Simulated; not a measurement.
# Single-point calculation of GaAs

- system: GaAs (2 atoms in the cell)
- method: DFT, PBEsol, plane waves, PAW, spin-polarised

The structure derives from an entry of the Crystallography Open Database. Figures and captions count atoms from 1; the log counts them from 0 in places.

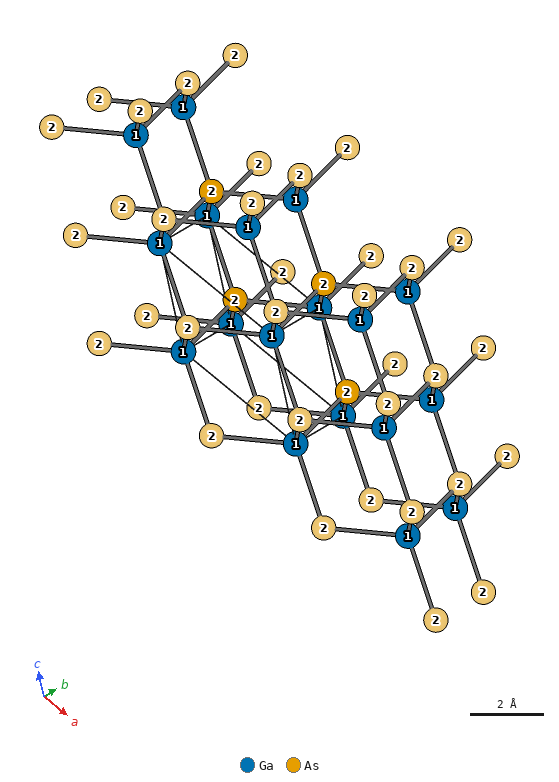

Fig. 1: The structure as given in the input (ball-and-stick view of the cell of the calculation, repeated 2 × 1 × 2, seen slightly off an axis; neighbours outside the cell are drawn fainter; atoms are numbered from 1 in the order of the input). An atom can appear more than once, as a periodic image. Near neighbours in the periodic cell (some may lie outside the picture): Ga has 4 As at 2.46 Å; As has 4 Ga at 2.46 Å.

Input file
```yaml
crystal:
  lattice:
    - [4.0583734768, -1.0e-10, -2.63254e-05]
    - [-1.0e-10, 4.0583734768, -2.63254e-05]
    - [-2.0292047792, -2.0292047792, 2.7909860241]
  atoms:
    - { symbol: Ga, position: [2.2764e-06, -2.2764e-06, 0.0], spin: 0.2 }
    - { symbol: As, position: [0.2499977236, 0.7500022764, 0.5], spin: 0.2 }
basis:
  ecutwfc: 420
kpoints:
  mp_grid: { grid: [9, 9, 12] }
hamiltonian:
  xc: pbesol
scf:
  occupations: { method: gaussian, width: 0.15 }
output:
  forces: true
  eigenvalues: true
  stress: true
magnetization:
  spin_polarized: true
```

Run as:
```bash
dft run input.yaml --threads 4 --pin off --max-ram 10240MiB --backend cpu --events-out ev --progress --plain --runs-dir out
```

The program's output
```
Warning: 6 symmetry operations that the atoms keep within the bar at which the run's group was sought (crystal.symmetry.tolerance 1.0e-5, or twice it) were not taken beside the 2 unitary ones that the detection took (of a slab, those that keep its plane). If the more symmetric cell is meant, write the vectors of crystal.lattice to more decimals, or, with the positions in fractional coordinates, give it by lengths and angles (which lays the cell in the standard orientation, to which the deck's other Cartesian keys then refer), with the lengths that are meant to be equal typed equal, the angles likewise, and each angle that the symmetry fixes typed at its exact value (of a frozen-density pass: in the run whose state it reads). The detection then takes those 6 too, where the atoms keep them as a group. The lattice (crystal.lattice as typed, or as saved on a frozen-density pass laid at its state's geometry) misses each of them by more than the tolerance, the farthest off changing a squared length by the fraction 3.7e-5. The run does not impose them: its cell is that one, or, where this deck is also told that its lattice was moved onto its group, that cell laid onto the operations that were taken. If the cell is strained on purpose, what lies past the tolerance is rightly left out.
Engine: dft, x86_64-unknown-linux-gnu
Pseudopotentials: kind: paw
Pseudopotential: Ga, paw, valence charge 13, recommended cutoff 420 eV (normal), Ga.paw
Pseudopotential: As, paw, valence charge 15, recommended cutoff 420 eV (normal), As.paw
Functional definition: PBEsol
  exchange = pbesol_x
  correlation = pbesol_c
Crystal: 2 atoms, lattice volume = 45.968 Å³
Basis set: ecut = 420 eV, 925 PW (Γ), exchange–correlation on 60×60×54 points (8 copies of the dense FFT grid, shifted against one another)
Bands: 19, of which v1, the nominal top of the filled ones, is band 14 counted from 1 (13 counted from 0)
Symmetry: 2 space group operations
Space group: C2 (ITA 5), of the structure as read, at distance tolerance 3.6e-5 Å
Magnetic group: BNS 5.13 (UNI 20), of the structure as read, at distance tolerance 3.6e-5 Å
k-points: 275 of 972 (time reversal used)
Non-local potential: Ga, projectors of the file, l = 0: 2, l = 1: 2, l = 2: 3, l = 3: 1
Non-local potential: As, projectors of the file, l = 0: 2, l = 1: 2, l = 2: 3, l = 3: 1
PAW form: soft (Blöchl's): semilocal exchange-correlation on the pseudo side does not see the compensation charge
PAW frozen core: Ga, regenerated for the run's functional, and the local potential with it (the file was generated under x = pbe(κ = 0.804, μ = 0.2195149727645171), c = pbe(β = 0.06672455060314922))
PAW frozen core: As, regenerated for the run's functional, and the local potential with it (the file was generated under x = pbe(κ = 0.804, μ = 0.2195149727645171), c = pbe(β = 0.06672455060314922))
PAW one-centre angular grid: Ga, 590 points (default); XC on 64 Gauss nodes
PAW one-centre angular grid: As, 590 points (default); XC on 64 Gauss nodes
Initial density: superposition of atomic densities (chi_scale 0.1, normalization cell)
Starting moments: Σ|m| = 0.4 μB on 2 of 2 sites
Initial wavefunctions: pseudopotential atomic-orbital guess
Functional: x = pbesol(κ = 0.804, μ = 0.12345679012345678), c = pbesol(β = 0.046)
iter 1 solved again at ethr=2.20e-3 eV; its pass at ethr=3.10e-3 eV (dr2=6.16e-1 eV) is discarded
SCF iter   1: F=—  HF=-8556.998016 eV  |F-HF|=—  |Δ(HF+E_count)|=         —  Δρ=2.53e-2 (↑2.46e-2 ↓2.53e-2)  dr2=6.17e-1  dr2_m=1.31e-1  M=0.000 μB ∫|m|=0.010 μB  β_m=0.30  ethr=2.20e-3  ⟨swp⟩=1.0  Hψ=66032  notcnv=0
preconditioner: auto → none  [insulator: Δε(μ)=0.315 eV  Ē_g=15.750 eV  σ=0.150 eV  W_gap=0.86  n_scr=14 (ndim 8)  ℏωp=23.2 eV  f_vac=0.002  D(μ)=0.00/eV (n_scr^D=0)  ε∞_Penn≈3.2]
SCF iter   2: F=—  HF=-8556.875317 eV  |F-HF|=—  |Δ(HF+E_count)|=   1.23e-1  Δρ=1.81e-2 (↑1.54e-2 ↓1.81e-2)  dr2=1.76e-1  dr2_m=6.49e-2  M=0.000 μB ∫|m|=0.007 μB  β_m=0.30  ethr=2.20e-3  ⟨swp⟩=2.1  Hψ=13721  notcnv=0
SCF iter   3: F=—  HF=-8556.850476 eV  |F-HF|=—  |Δ(HF+E_count)|=   2.48e-2  Δρ=1.08e-2 (↑8.94e-3 ↓1.08e-2)  dr2=2.27e-2  dr2_m=3.21e-2  M=0.000 μB ∫|m|=0.005 μB  β_m=0.30  ethr=6.29e-4  ⟨swp⟩=2.0  Hψ=13650  notcnv=0  defer=49
SCF iter   4: F=—  HF=-8556.851311 eV  |F-HF|=—  |Δ(HF+E_count)|=   8.35e-4  Δρ=6.42e-3 (↑5.98e-3 ↓6.42e-3)  dr2=7.40e-4  dr2_m=1.59e-2  M=0.000 μB ∫|m|=0.004 μB  β_m=0.30  ethr=8.12e-5  ⟨swp⟩=2.0  Hψ=17210  notcnv=0  defer=49
SCF iter   5: F=—  HF=-8556.852079 eV  |F-HF|=—  |Δ(HF+E_count)|=   7.67e-4  Δρ=4.53e-3 (↑4.15e-3 ↓4.53e-3)  dr2=7.35e-5  dr2_m=7.89e-3  M=0.000 μB ∫|m|=0.003 μB  β_m=0.30  ethr=2.64e-6  ⟨swp⟩=2.2  Hψ=16567  notcnv=0  defer=49
SCF iter   6: F=—  HF=-8556.852542 eV  |F-HF|=—  |Δ(HF+E_count)|=   4.63e-4  Δρ=3.17e-3 (↑2.94e-3 ↓3.17e-3)  dr2=1.94e-5  dr2_m=3.91e-3  M=0.000 μB ∫|m|=0.002 μB  β_m=0.30  ethr=2.63e-7  ⟨swp⟩=2.4  Hψ=17124  notcnv=0  defer=49
Mixer restart at iter 6: flushing history
spin-set hold released at iteration 6 (site moments contracting): the magnetisation degrees of freedom join the quasi-Newton model from the next iteration; the mixer history was flushed
SCF iter   7: F=—  HF=-8556.852768 eV  |F-HF|=—  |Δ(HF+E_count)|=   2.27e-4  Δρ=2.22e-3 (↑2.08e-3 ↓2.22e-3)  dr2=8.09e-6  dr2_m=1.94e-3  M=0.000 μB ∫|m|=0.002 μB  β_m=0.65  ethr=6.94e-8  ⟨swp⟩=1.5  Hψ=11719  notcnv=0  defer=49
SCF iter   8: F=—  HF=-8556.852995 eV  |F-HF|=—  |Δ(HF+E_count)|=   2.27e-4  Δρ=2.85e-5 (↑2.76e-5 ↓2.85e-5)  dr2=9.13e-7  dr2_m=6.49e-8  M=-0.000 μB ∫|m|=0.000 μB  β_m=0.61  ethr=2.89e-8  ⟨swp⟩=2.0  Hψ=18045  notcnv=0  defer=49
SCF iter   9: F=—  HF=-8556.852994 eV  |F-HF|=—  |Δ(HF+E_count)|=   1.02e-6  Δρ=1.75e-5 (↑1.72e-5 ↓1.75e-5)  dr2=4.14e-7  dr2_m=1.56e-8  M=-0.000 μB ∫|m|=0.000 μB  β_m=0.52  ethr=3.26e-9  ⟨swp⟩=2.0  Hψ=15296  notcnv=0  defer=49
SCF iter  10: F=—  HF=-8556.852994 eV  |F-HF|=—  |Δ(HF+E_count)|=   3.37e-7  Δρ=4.98e-6 (↑4.98e-6 ↓4.65e-6)  dr2=3.22e-9  dr2_m=9.20e-9  M=-0.000 μB ∫|m|=0.000 μB  β_m=0.71  ethr=3.57e-10  ⟨swp⟩=3.3  Hψ=39090  notcnv=0
SCF iter  11: F=—  HF=-8556.852994 eV  |F-HF|=—  |Δ(HF+E_count)|=   1.42e-8  Δρ=1.55e-6 (↑7.92e-7 ↓1.55e-6)  dr2=2.65e-9  dr2_m=2.33e-10  M=0.000 μB ∫|m|=0.000 μB  β_m=0.59  ethr=1.15e-11  ⟨swp⟩=3.0  Hψ=28168  notcnv=0
SCF iter  12: F=—  HF=-8556.852994 eV  |F-HF|=—  |Δ(HF+E_count)|=   1.47e-9  Δρ=3.97e-7 (↑3.84e-7 ↓3.97e-7)  dr2=4.28e-12  dr2_m=6.33e-11  M=0.000 μB ∫|m|=0.000 μB  β_m=0.80  ethr=9.45e-12  ⟨swp⟩=3.0  Hψ=28054  notcnv=0
SCF iter  13: F=-8556.852994 eV  HF=-8556.852994 eV  |F-HF|=5.46e-12  |Δ(HF+E_count)|=  1.31e-10  Δρ=9.89e-8 (↑9.89e-8 ↓7.34e-8)  dr2=3.09e-13  dr2_m=3.11e-12  M=0.000 μB ∫|m|=0.000 μB  ethr=1.00e-12  ⟨swp⟩=2.0  Hψ=20350  notcnv=0
SCF 1 converged in 13 iterations: F = -8556.852994 eV  dr2 = 3.09e-13
  greatest PAW one-centre occupation: 0.999 electrons in one spin orbital (limit 2), on the As atom at site 1 (counted from 0), in its partial waves of l = 2
```

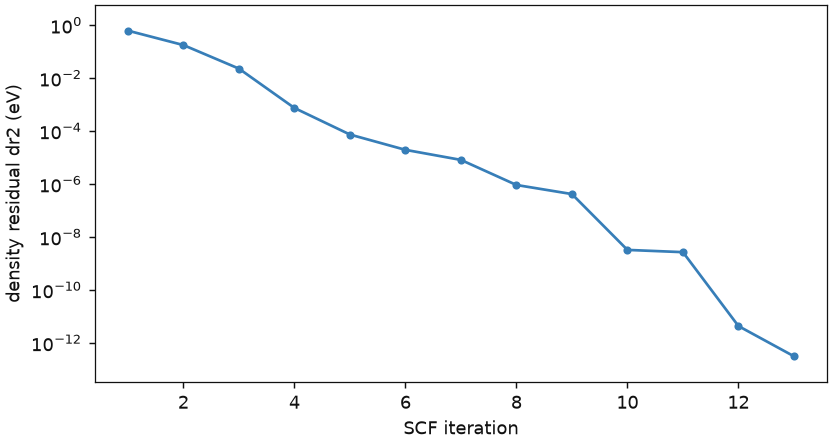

Fig. 2: Convergence of the self-consistent field: density residual dr2 against the SCF iteration. The residual falls at every step.

```
WARN: the starting moments were not kept: the SCF closed with an absolute magnetisation of 2.1e-6 μB, where they sum to 0.4 μB in size (2 sites). That is at most 0.1 of that sum. Measured as dr2_m measures the in/out step, that magnetisation stands 5.1e-13 eV from none, at or under the dr2_threshold of 1.0e-7 eV: it is no larger than a step whose dr2_m would equal this threshold. The system may hold no moment; this SCF shows only that its start led to no more than that. To try another start: raise the starting moments (crystal.atoms[].spin, magnetization.per_species, magnetization.initial_magnetization, or on a non-collinear deck that types none of these the spinor_matrix: blocks that start its atoms; where the total moment is fixed, keep their sum and leave initial_magnetization as it is; typed ones take the place of any that the run laid by itself, positive ones on a crystal's lanthanoids without a Hubbard term where scf.initial_density.shell_occupations: [] is typed) or, if the notice of its spin-set hold's release reads "site moments contracting" or "site moments show no strong build", lengthen the hold (scf.mixing.spin_hold: { on: { confirm: 4 } }). Each may lead to a state that holds a moment. A second SCF, from the converged charge density, with the starting moments and any scf.initial_density.shell_occupations laid on it anew, would have followed, and was not run: the deck does not ask for one (magnetization.retry_lost_moments is false, the default). To let it run, set magnetization.retry_lost_moments: true and run the deck again, where that key's refused combinations let it; where memory then withholds it, that run's warning says so.
SCF converged after 13 iterations
Magnetization: 0.0000 μB (14.0000 up, 14.0000 down)
Absolute magnetization: 0.0000 μB (∫|ρ↑−ρ↓|, with the PAW one-centre terms)
Spin contamination: 0.0000 ħ² per cell (⟨S²⟩ above its minimum at these occupations)
Per-site moments (μB) at R_I (Å): [(-3.858412320660272e-7, 1.0158696039641693), (6.854878842224899e-7, 1.0158696039641693)]
Free energy (F): -8556.852994 eV
Harris-Foulkes:  -8556.852994 eV  (|F-HF|=5.46e-12)
Internal energy: -8556.852873 eV  (E = F + TS)
E sigma→0 (E₀):  -8556.852933 eV
Entropy (-TS):   -0.000121 eV (-0.061 meV/atom)
Fermi energy:    8.025391 eV
--- Per-component energies (eV) ---
  E_band       = -321.826054
  E_kinetic    = 218.938574
  E_local      = -3943.364605  (includes V_loc(G=0)·N_el)
  E_nonlocal   = -242.303676
  E_hartree    = 1981.331850
  E_xc         = -147.002732
  E_vxc        = -137.114154  (∫ρ·V_xc dr)
  E_paw        = -3742.769572  (= ΣΔE_a)
  E_vpaw       = -180.645770  (= ΣTr[D̂ρ^β])
  E_aug_tail   = -0.000122  (compensation charges beyond the density's cutoff)
  E_ewald      = -2683.511997
  E_core_change = 1.829407  (= ΣΔE_core)
  E_smearing   = -0.000121  (= −TS)
  E_closure    = 0.000000  (closes the sum)
  Σ components = -8556.852994   (vs F -8556.852994, Δ=0.00e0)
--- Forces (eV/Å), atoms counted from 1 ---
  atom   1  Ga    -0.00003064     0.00003064     0.00000000
  atom   2  As     0.00003066    -0.00003066    -0.00000000
  max |Σ_I F_I| component: 2.62e-8 eV/Å
--- Stress (GPa, compression-positive) ---
       -1.489344      -0.000052       0.000142
       -0.000052      -1.489344       0.000142
        0.000142       0.000142       0.068327
  P = ⅓ Tr σ = -0.9701 GPa (-9.701 kbar)
--- Band table (eV; the first three rows and the last of 550) ---
  k-point 0 ↑: bands = ["-27.3359", "-27.3337", "-27.3337", "-27.3264", "-27.3238", "-6.9388", "-6.9388", "-6.9322", "-6.8639", "-6.8595", "-4.8112", "7.7659", "7.7659", "7.9163", "8.1254", "11.4688", "11.5419", "11.5419", "15.1668"]
  k-point 1 ↑: bands = ["-27.3359", "-27.3335", "-27.3335", "-27.3263", "-27.3238", "-6.9420", "-6.9358", "-6.9358", "-6.8654", "-6.8586", "-4.7009", "6.5532", "7.4341", "7.4341", "9.4570", "11.0875", "11.9977", "11.9977", "15.8030"]
  k-point 2 ↑: bands = ["-27.3361", "-27.3332", "-27.3332", "-27.3261", "-27.3239", "-6.9665", "-6.9273", "-6.9273", "-6.8697", "-6.8561", "-4.3799", "5.1420", "6.7512", "6.7512", "10.1454", "10.8483", "13.0480", "13.0480", "15.4349"]
  k-point 274 ↓: bands = ["-27.3346", "-27.3343", "-27.3319", "-27.3265", "-27.3233", "-7.0418", "-6.8914", "-6.8902", "-6.8821", "-6.8520", "-2.4009", "1.0288", "5.1232", "5.1584", "9.4984", "9.7305", "17.0965", "17.2214", "18.6388"]
```

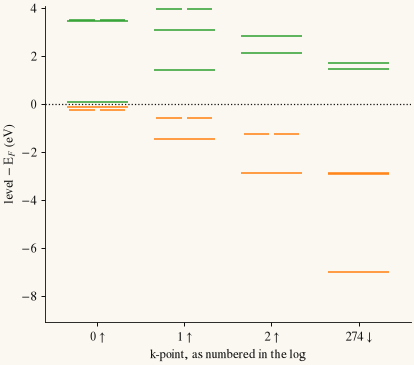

Fig. 3: Kohn–Sham levels near the Fermi level (dotted) at the few k-points that the log prints; levels within 0.02 eV of each other stand side by side. Among these points the highest filled and lowest empty levels are 0.21 eV apart, which is the gap on the mesh.

Results in brief

```json
{"quantity": "outcome", "value": "converged"}
{"quantity": "space group (tolerance 0.01 Å)", "value": "I-4m2 (119)"}
{"quantity": "electrons treated", "value": "28"}
{"quantity": "free energy", "value": "−8556.8530 eV"}
{"quantity": "Fermi energy", "value": "8.025 eV"}
{"quantity": "gap on the k-point mesh", "value": "0.21 eV"}
{"quantity": "net moment of the cell", "value": "0.00 μB"}
{"quantity": "integrated absolute moment", "value": "0.00 μB"}
{"quantity": "pressure", "value": "−0.97 GPa"}
{"quantity": "largest force (length of the vector)", "value": "under 0.001 eV/Å"}
{"quantity": "hardware", "value": "4 threads of AMD EPYC 7571, 32 GiB of memory available, shared host"}
{"quantity": "wall time", "value": "39 s (CPU time 2.5 min)"}
{"quantity": "peak memory", "value": "0.75 GiB"}
```

Notes

Settings chosen away from the usual ones: magnetization set to {"spin_polarized": true}; scf.occupations.width set to 0.15 (from 0.02). Warnings of the run: near-symmetries of the structure were not used; some starting moments were not kept.
